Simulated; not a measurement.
**Geometry relaxation of MgAl12 (part 1 of 2)**

The run: geometry relaxation of MgAl12 (slab, 13 atoms in the cell). Method and program: DFT PBE, scalar-relativistic, plane waves, PAW, PAW set soft_1, no spin polarisation.

The structure derives from an entry of the Crystallography Open Database. The input holds or restrains some coordinates. Forces given for the steps count only the free coordinates. Figures and captions count atoms from 1; the log counts them from 0 in places.

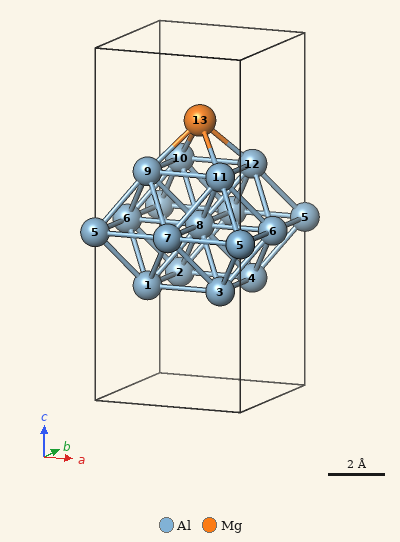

*The starting structure (ball-and-stick view of the cell of the calculation, with the vacuum cut short, seen slightly off an axis; atoms are numbered from 1 in the order of the input). An atom can appear more than once, as a periodic image.*

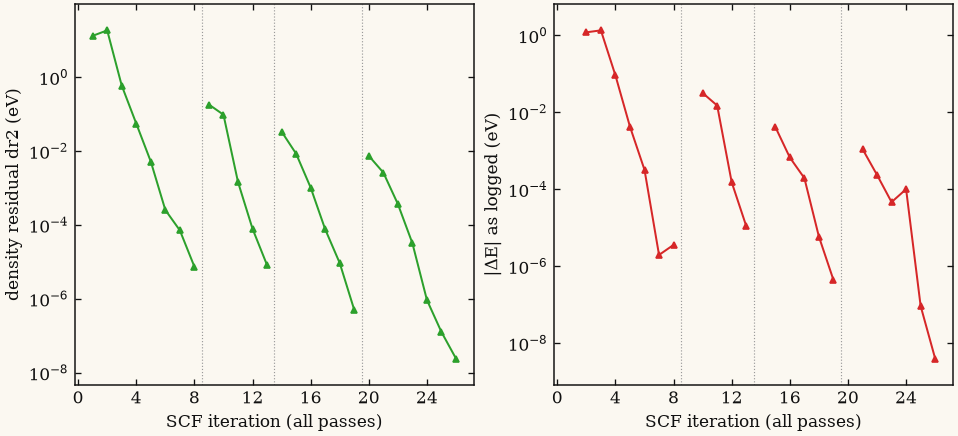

*Convergence of the self-consistent field: density residual dr2 and size of the energy change against the SCF iteration. The dotted lines part the SCF passes of the relaxation: geometry steps, rejected trials and re-solves on a re-selected basis.*

The passes take 8, 5, 6 and 7 iterations.

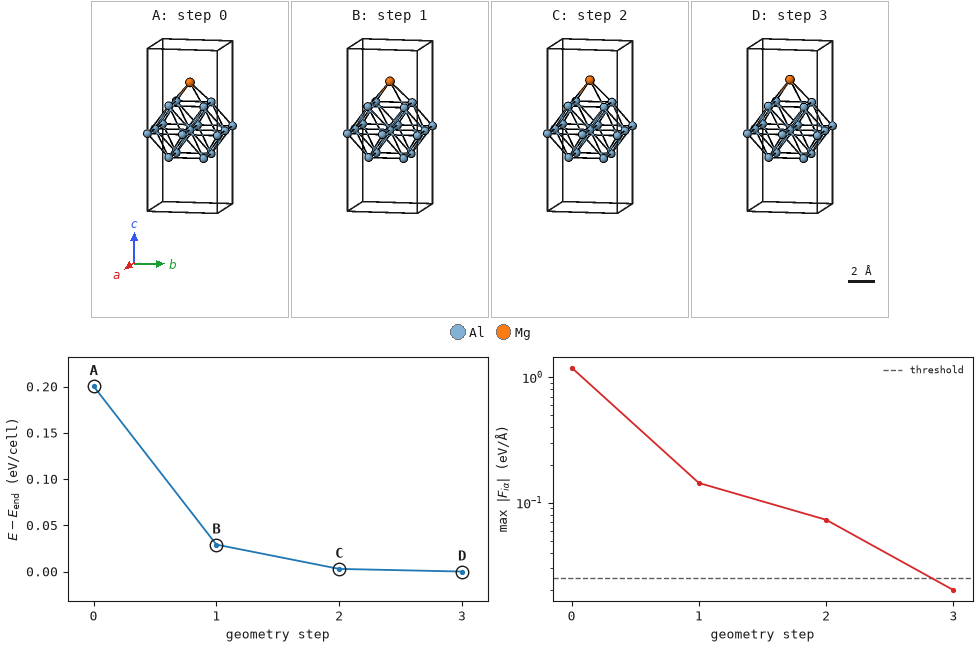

*Frames of the restrained relaxation (ball-and-stick view of the cell of the calculation, with the vacuum cut short, seen slightly off an axis) above the curves, on which the letters mark them (the first geometry is step 0 here and step 1 in the log).*

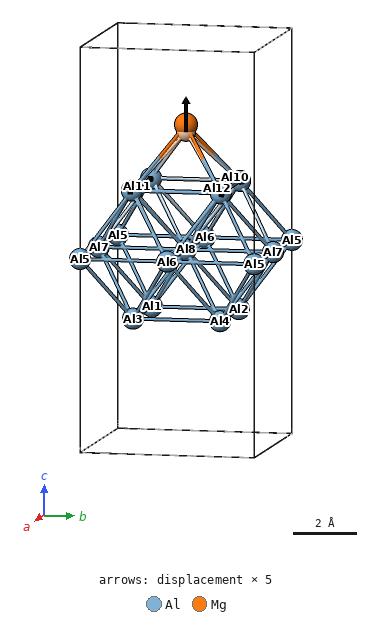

*Start (faint) and end (solid) with the displacements as black arrows, magnified 5 times (ball-and-stick view of the cell of the calculation, with the vacuum cut short, seen slightly off an axis).*

Mg13 moves most: 0.23 Å. By element the largest moves are Mg 0.23 Å, Al 0.05 Å. The cell stays as it was. Among the contacts that change: Al10–Mg13 2.656 → 2.863 Å, Al10–Al12 2.857 → 2.920 Å, Al5–Al10 2.907 → 2.855 Å, Al6–Al10 2.907 → 2.887 Å. Among the angles that change: Al9–Mg13–Al12 99.0° → 92.3°, Al9–Mg13–Al10 65.1° → 61.3°. The energy falls by 0.200 eV per cell of the calculation in 3 geometry steps. The largest force component goes from 1.2 to 0.02 eV/Å. (Atoms are counted from 1 in the order of the input.)

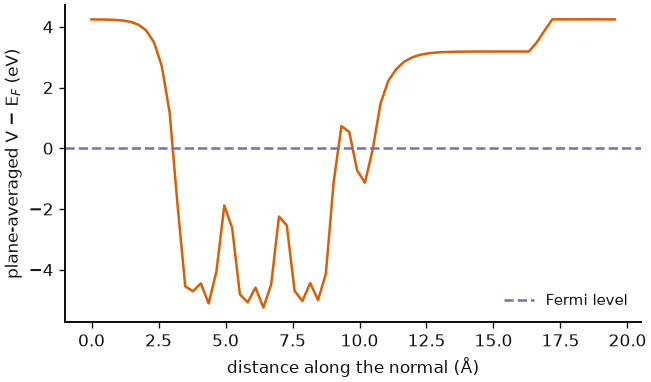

*Plane average of the electrostatic potential energy of an electron across the cell, from the Fermi level.*

The vacuum level lies 3.19 eV above the Fermi level on the upper side and 4.25 eV on the lower.

These pictures come from the run below.

### The input
```yaml
crystal:
  lattice:
    - [5.7135165837, 0.0, 0.0]
    - [0.0, 5.7135165837, 0.0]
    - [0.0, 0.0, 19.6746954375]
  atoms:
    - { symbol: Al, position: [0.25, 0.25, 0.203306832] }
    - { symbol: Al, position: [0.25, 0.75, 0.203306832] }
    - { symbol: Al, position: [0.75, 0.25, 0.203306832] }
    - { symbol: Al, position: [0.75, 0.75, 0.203306832] }
    - { symbol: Al, position: [0.0, 0.0, 0.3092728611] }
    - { symbol: Al, position: [0.0, 0.5, 0.3092728611] }
    - { symbol: Al, position: [0.5, 0.0, 0.3092728611] }
    - { symbol: Al, position: [0.5, 0.5, 0.3092728611] }
    - { symbol: Al, position: [0.25, 0.25, 0.415492858] }
    - { symbol: Al, position: [0.25, 0.75, 0.415492858] }
    - { symbol: Al, position: [0.75, 0.25, 0.415492858] }
    - { symbol: Al, position: [0.75, 0.75, 0.415492858] }
    - { symbol: Mg, position: [0.5, 0.5, 0.503170086] }
basis:
  ecutwfc: 420
kpoints:
  mp_grid: { grid: [5, 5, 1] }
hamiltonian:
  xc: pbe
  pseudopotentials: { kind: paw, paw: { folder: soft_1 } }
scf:
  occupations: { method: gaussian, width: 0.1 }
output:
  forces: true
  eigenvalues: true
relax:
  adjacent_minimum: "off"
  f_tol: 0.025
  max_steps: 30
  constraints: [{ sites: [0, 1, 2, 3, 4, 5, 6, 7] }, { sites: [12], fix: xy }]
efield:
  axis: 3
  dipole_correction: true
  ramp_width: 0.04
```

Launched with:
```bash
dft run input.yaml --threads 1 --pin off --max-ram 3072MiB --backend cpu --events-out ev --progress --plain --runs-dir out
```

### Output
```
Engine: dft, aarch64-unknown-linux-gnu
Pseudopotentials: kind: paw
Pseudopotential: Al, paw, valence charge 3, recommended cutoff 420 eV (normal), [file]
Pseudopotential: Mg, paw, valence charge 10, recommended cutoff 420 eV (normal), [file]
Functional definition: PBE
  parameter kappa = 0.804
  parameter beta = 0.06672455060314922
  exchange = pbe_x(kappa = kappa, mu = beta*pi^2/3)
  correlation = pbe_c(beta = beta)
Crystal: 13 atoms, lattice volume = 642.266 Å³
Basis set: ecut = 420 eV, 12653 PW (Γ), exchange–correlation on 80×80×270 points (8 copies of the dense FFT grid, shifted against one another)
Bands: 36, of which v1, the nominal top of the filled ones, is band 23 counted from 1 (22 counted from 0)
Symmetry: 8 space group operations
Space group: P4mm (ITA 99), of the structure as read, at distance tolerance 8.6e-5 Å
k-points: 6 of 25
Non-local potential: Al, projectors of the file, l = 0: 2, l = 1: 2, l = 2: 1
Non-local potential: Mg, projectors of the file, l = 0: 3, l = 1: 2, l = 2: 1
PAW form: soft (Blöchl's): semilocal exchange-correlation on the pseudo side does not see the compensation charge
PAW one-centre angular grid: Al, 110 points (default); XC on 64 Gauss nodes
PAW one-centre angular grid: Mg, 110 points (default); XC on 64 Gauss nodes
Initial density: superposition of atomic densities (neutral atoms: chi_scale 0, normalization atom)
Initial wavefunctions: pseudopotential atomic-orbital guess
Functional: x = pbe(κ = 0.804, μ = 0.2195149727645171), c = pbe(β = 0.06672455060314922)
SCF iter   1: F=—  HF=-8372.305814 eV  |F-HF|=—  |Δ(HF+E_count)|=         —  Δρ=1.61e-2  dr2=1.33e1  ethr=3.10e-3  p=-0.000 e·Å  D=-1.48e-6 V/Å  ΔV_dip=0.00 eV  dr2_dipole=5.82e-1  V_vac-E_F(+/−)=6.10/6.10 eV  ⟨swp⟩=9.8  Hψ=1268  notcnv=0
efield: sawtooth ramp at fractional position 0.8332 (placed from the atoms, in the widest stretch of the axis that holds none; the zero of the levels goes with the place), width 0.0400; the density the first Hamiltonian is built on has a dipole p = -0.000 e·Å; the dipole correction subtracts the counter field D = -1.48e-6 V/Å, which shifts the + side's vacuum level by +0.00 eV against the − side's; the planar-averaged density in the ramp window peaks in size at 1.6e-6 e/Å³
preconditioner: auto → LDOS  [insulator: Δε(μ)=0.146 eV  Ē_g=6.092 eV  σ=0.100 eV  W_gap=0.57  n_scr=66 (ndim 8)  ℏωp=9.0 eV  f_vac=0.477  D(μ)=5.57/eV (n_scr^D=18)  ε∞_Penn≈3.2  β→1.0]
SCF iter   2: F=—  HF=-8371.091786 eV  |F-HF|=—  |Δ(HF+E_count)|=    1.21e0  Δρ=1.33e-2  dr2=1.87e1  ethr=3.10e-3  p=0.631 e·Å  D=1.78e-1 V/Å  ΔV_dip=-3.50 eV  dr2_dipole=8.85e0  V_vac-E_F(+/−)=1.00/4.50 eV  ⟨swp⟩=8.8  Hψ=841  notcnv=0  defer=29
SCF iter   3: F=—  HF=-8369.732262 eV  |F-HF|=—  |Δ(HF+E_count)|=    1.36e0  Δρ=3.70e-3  dr2=5.97e-1  ethr=3.10e-3  p=0.161 e·Å  D=4.55e-2 V/Å  ΔV_dip=-0.89 eV  dr2_dipole=1.00e-1  V_vac-E_F(+/−)=3.77/4.67 eV  ⟨swp⟩=4.8  Hψ=517  notcnv=0  defer=34
SCF iter   4: F=—  HF=-8369.640467 eV  |F-HF|=—  |Δ(HF+E_count)|=   9.18e-2  Δρ=9.02e-4  dr2=5.58e-2  ethr=1.30e-3  p=0.204 e·Å  D=5.74e-2 V/Å  ΔV_dip=-1.13 eV  dr2_dipole=6.54e-3  V_vac-E_F(+/−)=3.20/4.33 eV  ⟨swp⟩=3.0  Hψ=274  notcnv=0  defer=35
SCF iter   5: F=—  HF=-8369.636210 eV  |F-HF|=—  |Δ(HF+E_count)|=   4.26e-3  Δρ=4.06e-4  dr2=5.22e-3  ethr=1.21e-4  p=0.216 e·Å  D=6.10e-2 V/Å  ΔV_dip=-1.20 eV  dr2_dipole=1.05e-3  V_vac-E_F(+/−)=3.03/4.23 eV  ⟨swp⟩=2.3  Hψ=288  notcnv=0  defer=33
SCF iter   6: F=—  HF=-8369.635889 eV  |F-HF|=—  |Δ(HF+E_count)|=   3.22e-4  Δρ=1.07e-4  dr2=2.55e-4  ethr=1.13e-5  p=0.216 e·Å  D=6.09e-2 V/Å  ΔV_dip=-1.20 eV  dr2_dipole=1.25e-5  V_vac-E_F(+/−)=3.01/4.21 eV  ⟨swp⟩=2.0  Hψ=296  notcnv=0  defer=33
SCF iter   7: F=—  HF=-8369.635891 eV  |F-HF|=—  |Δ(HF+E_count)|=   1.97e-6  Δρ=3.50e-5  dr2=7.15e-5  ethr=5.53e-7  p=0.218 e·Å  D=6.13e-2 V/Å  ΔV_dip=-1.21 eV  dr2_dipole=1.75e-5  V_vac-E_F(+/−)=3.00/4.20 eV  ⟨swp⟩=2.2  Hψ=288  notcnv=0  defer=33
SCF iter   8: F=-8369.635884 eV  HF=-8369.635887 eV  |F-HF|=2.82e-6  |Δ(HF+E_count)|=   3.60e-6  Δρ=1.66e-5  dr2=7.43e-6  ethr=3.40e-8  p=0.219 e·Å  D=6.18e-2 V/Å  ΔV_dip=-1.22 eV  dr2_dipole=7.98e-8  V_vac-E_F(+/−)=2.99/4.20 eV  ⟨swp⟩=25.5  Hψ=1775  notcnv=0
SCF 1 converged in 8 iterations: F = -8369.635884 eV  dr2 = 7.43e-6
  greatest PAW one-centre occupation: 1.000 electrons in one spin orbital (limit 2), on the Mg atom at site 12 (counted from 0), in its partial waves of l = 0
relax step   1: F+E_penalty+E_count = -8369.63588440 eV  Δ(F+E_penalty+E_count) = +0.000e0 eV  max|allowed force component| = 1.192e0 eV/Å  Δτ_max = 0.0000 Å  (8 SCF iters, dr2 threshold 1.56e-5 eV, accepted)
Initial density: handed on by an earlier stage of this run
Initial wavefunctions: those handed on with the density
iter 1 solved again at ethr=4.45e-4 eV; its pass at ethr=3.10e-3 eV (dr2=2.04e-1 eV) is discarded
SCF iter   1: F=—  HF=-8369.854452 eV  |F-HF|=—  |Δ(HF+E_count)|=         —  Δρ=2.61e-3  dr2=1.83e-1  ethr=4.45e-4  p=0.219 e·Å  D=6.18e-2 V/Å  ΔV_dip=-1.22 eV  dr2_dipole=1.87e-3  V_vac-E_F(+/−)=2.97/4.19 eV  ⟨swp⟩=1.0  Hψ=862  notcnv=0  defer=29
efield: sawtooth ramp at fractional position 0.8332 (handed on by an earlier solve), width 0.0400; the density the first Hamiltonian is built on has a dipole p = 0.219 e·Å; the dipole correction subtracts the counter field D = 6.18e-2 V/Å, which shifts the + side's vacuum level by -1.22 eV against the − side's; the planar-averaged density in the ramp window peaks in size at 3.6e-6 e/Å³
preconditioner: auto → LDOS  [metal: Δε(μ)=0.059 eV  Ē_g=5.789 eV  σ=0.100 eV  W_gap=0.32  n_scr=66 (ndim 8)  ℏωp=9.0 eV  f_vac=0.497  D(μ)=5.25/eV (n_scr^D=18)  β→1.0]
SCF iter   2: F=—  HF=-8369.822425 eV  |F-HF|=—  |Δ(HF+E_count)|=   3.20e-2  Δρ=2.08e-3  dr2=9.71e-2  ethr=3.99e-4  p=0.216 e·Å  D=6.07e-2 V/Å  ΔV_dip=-1.20 eV  dr2_dipole=2.65e-3  V_vac-E_F(+/−)=3.05/4.24 eV  ⟨swp⟩=2.0  Hψ=330  notcnv=0  defer=29
SCF iter   3: F=—  HF=-8369.807298 eV  |F-HF|=—  |Δ(HF+E_count)|=   1.51e-2  Δρ=3.30e-4  dr2=1.46e-3  ethr=2.11e-4  p=0.214 e·Å  D=6.03e-2 V/Å  ΔV_dip=-1.19 eV  dr2_dipole=8.89e-9  V_vac-E_F(+/−)=3.04/4.22 eV  ⟨swp⟩=2.0  Hψ=320  notcnv=0  defer=29
SCF iter   4: F=—  HF=-8369.807145 eV  |F-HF|=—  |Δ(HF+E_count)|=   1.53e-4  Δρ=7.23e-5  dr2=7.90e-5  ethr=3.17e-6  p=0.212 e·Å  D=5.97e-2 V/Å  ΔV_dip=-1.18 eV  dr2_dipole=1.59e-5  V_vac-E_F(+/−)=3.05/4.23 eV  ⟨swp⟩=3.7  Hψ=420  notcnv=0  defer=31
SCF iter   5: F=-8369.807151 eV  HF=-8369.807156 eV  |F-HF|=4.71e-6  |Δ(HF+E_count)|=   1.11e-5  Δρ=2.01e-5  dr2=8.19e-6  ethr=1.72e-7  p=0.211 e·Å  D=5.94e-2 V/Å  ΔV_dip=-1.17 eV  dr2_dipole=3.34e-6  V_vac-E_F(+/−)=3.06/4.23 eV  ⟨swp⟩=18.3  Hψ=1338  notcnv=0
SCF 2 converged in 5 iterations: F = -8369.807151 eV  dr2 = 8.19e-6
relax step   2: F+E_penalty+E_count = -8369.80715088 eV  Δ(F+E_penalty+E_count) = -1.713e-1 eV  max|allowed force component| = 1.436e-1 eV/Å  Δτ_max = 0.1031 Å  (5 SCF iters, dr2 threshold 8.89e-5 eV, accepted)
```

Time and hardware: the PBE relaxation behind this (13 atoms in its input) took 55 s (wall time) on one thread of Arm Neoverse V2, with a peak memory of 0.56 GiB. The host was shared, and the program was a development build.
